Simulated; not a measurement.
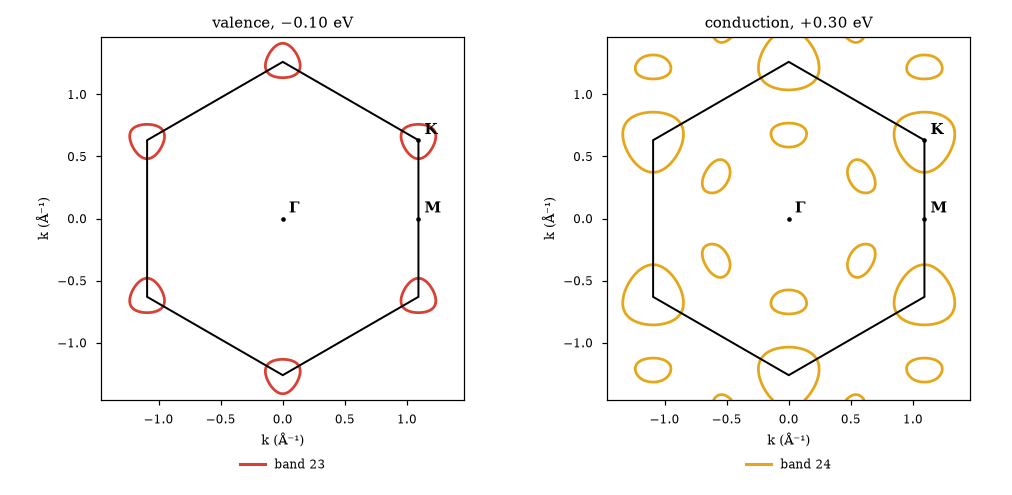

One free-standing MoSe2 layer cut from the bulk crystal (space group of the slab cell P-6m2): constant-energy contours at both band edges (energies from each edge).

Method: DFT PBE, scalar-relativistic, plane waves, PAW; levels and slopes on a dense k mesh at the converged density. No spin polarisation. The levels come from a k mesh of 72×72×1 points. The geometry was not relaxed. The cell comes from a database of computed structures, not from a measurement.

Masses come from a second pass at points close to the extrema; at the energies drawn a band may no longer be parabolic.

What kind of gap has this crystal, and what size does the calculation give?

Answer. The gap is direct, 1.43 eV at this level of theory, which underestimates gaps and can reorder valleys that lie close.

Give the valleys and their effective masses.

Answer. Valence band (extrema up to 0.10 eV from the edge): two equivalent maxima at K, mass 0.61 mₑ in all directions. Band 23 forms the valence edge.
Conduction band (extrema up to 0.30 eV from the edge): two equivalent minima at K, mass 0.50 mₑ in all directions; six equivalent minima on the K–Γ line, 0.24 eV above the edge, principal masses 0.54 and 1.21 mₑ. Band 24 forms the conduction edge.

Spin-orbit coupling, left out here, can change the gap, its kind, the place of the band edges and the masses, since the compound holds Mo and Se.

Cost: 120 s on 1 thread of Intel(R) Xeon(R) Platinum 8488C (Sapphire Rapids) (shared host), peak memory 1.3 GiB.
